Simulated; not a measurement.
**A Fermi-surface study of LiMg3 (space group I4/mmm, No. 139)**

Input file:

```yaml
crystal:
  lattice:
    - [-2.273176, 2.273176, 4.242211]
    - [2.273176, -2.273176, 4.242211]
    - [2.273176, 2.273176, -4.242211]
  atoms:
    - { symbol: Li, position: [0.0, 0.0, 0.0] }
    - { symbol: Mg, position: [0.5, 0.5, 0.0] }
    - { symbol: Mg, position: [0.25, 0.75, 0.5] }
    - { symbol: Mg, position: [0.75, 0.25, 0.5] }
basis:
  ecutwfc: 420
kpoints:
  mp_grid: { grid: [12, 12, 12] }
hamiltonian:
  xc: pbesol
scf:
  occupations: { method: gaussian, width: 0.05 }
output:
  forces: true
  eigenvalues: true
  eigenstates:
    nscf_kmesh: { grid: [24, 24, 24] }
    top_band: c6
    de_dk: true
    localisation: true
  stress: true
checkpoint:
  write: ck
  compress: false
  write_wavefunctions: false
  write_every: 100000
```

Run with:

```sh
dft run input.yaml --threads 1 --pin off --max-ram 3072MiB --backend cpu --events-out ev --progress --plain --runs-dir out
```

These are results of DFT PBEsol, scalar-relativistic, plane waves, PAW; levels and slopes on a dense k mesh at the converged density, not measurements. No spin polarisation. The levels come from a k mesh of 24×24×24 points. Cell and positions as given, without relaxation. The cell comes from a database of computed structures, not from a measurement.

### 1. The sheets

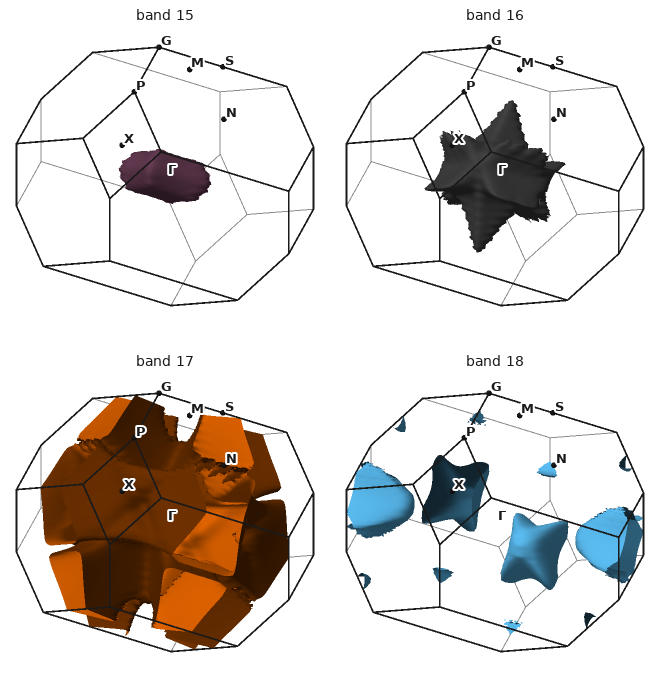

The figure shows the computed Fermi surface of this crystal. Each panel holds one band. The brighter face of a sheet looks towards empty states.

Describe the Fermi surface sheet by sheet.

Answer. Four bands cross the Fermi level; this is a three-dimensional metal.

Band 15: one hole pocket centred at Γ (1.8 % of the zone).
Band 16: one hole pocket centred at Γ (6.2 % of the zone).
Band 17: a multiply connected open sheet, with filled and empty regions both running through the repeated zones in all directions (the band is filled at M, X, P and N and empty at Γ).
Band 18: two electron pockets centred at X (each 2.5 % of the zone).
A pocket cut by a face of the zone is counted once with the part on the opposite face.

What does the calculation give for N(E_F) and the Drude plasma frequency?

Answer. The density of states at the Fermi level is 1.7 states/eV per primitive cell. The intraband plasma frequencies along the cartesian axes x, y and z of the cell as given are 6.4, 6.4 and 5.9 eV.

### 2. Weight on the atoms

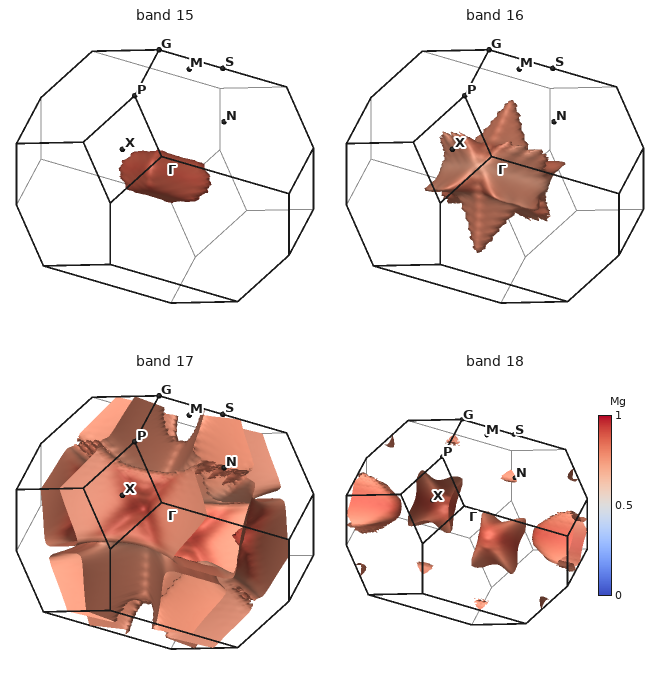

Fermi surface of this crystal, coloured by the weight of the states on Mg (Voronoi cells).

On which elements do the states at the Fermi level lie?

Answer. Band 15: Mg (85 %) and Li (15 %). Band 16: Mg (76 %) and Li (24 %). Band 17: Mg (77 %) and Li (23 %). Band 18: Mg (81 %) and Li (19 %).

### 3. Cuts and bands

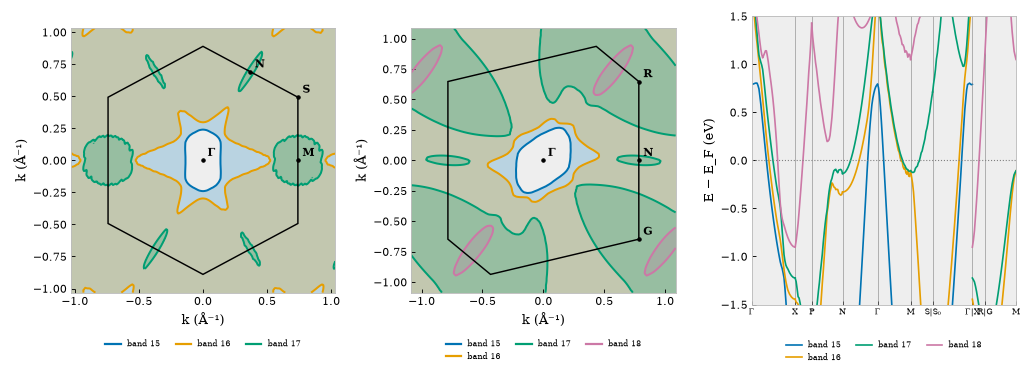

This crystal: cuts through the Fermi surface in the plane through Γ, M and N and the plane through Γ, N and R, filled states shaded, and the bands that cross the Fermi level.

For each band, read its level at the labelled points (eV from the Fermi level).

Answer.
```json
{"band": "band 15", "Γ": "+0.79", "M": "below", "X": "below", "P": "below", "N": "below"}
{"band": "band 16", "Γ": "above", "M": "−0.11", "X": "−1.45", "P": "below", "N": "−0.33"}
{"band": "band 17", "Γ": "above", "M": "−0.11", "X": "−1.23", "P": "below", "N": "−0.14"}
{"band": "band 18", "Γ": "above", "M": "+1.05", "X": "−0.90", "P": "+1.43", "N": "above"}
```

Negative values are filled states; "above" and "below" lie outside the plotted window.

### 4. Speeds

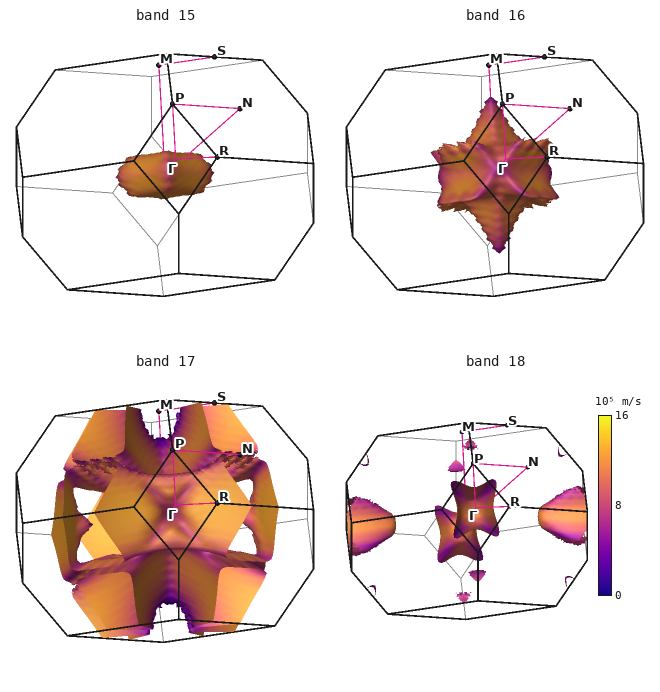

Fermi surface of this crystal, coloured by the Fermi speed.

Give the range and mean of the Fermi speed for each band.

Answer. Band 15: 9.0 to 13 × 10⁵ m/s over most of the sheet, 11 × 10⁵ m/s on average over states. Band 16: 6.9 to 12 × 10⁵ m/s over most of the sheet, 10 × 10⁵ m/s on average over states. Band 17: 5.6 to 13 × 10⁵ m/s over most of the sheet, 9.4 × 10⁵ m/s on average over states. Band 18: 5.2 to 12 × 10⁵ m/s over most of the sheet, 8.2 × 10⁵ m/s on average over states.

Which of these bands adds most to the density of states at the Fermi level?

Answer. Band 17, with 1.0 of 1.7 states/eV per cell.

Necks and pockets thinner than about two mesh steps aren't resolved, so separate pockets may in truth be joined.

Time for the whole run: 81 s on 1 thread of Arm Neoverse V2, with other jobs on the host, peak memory 1.1 GiB.
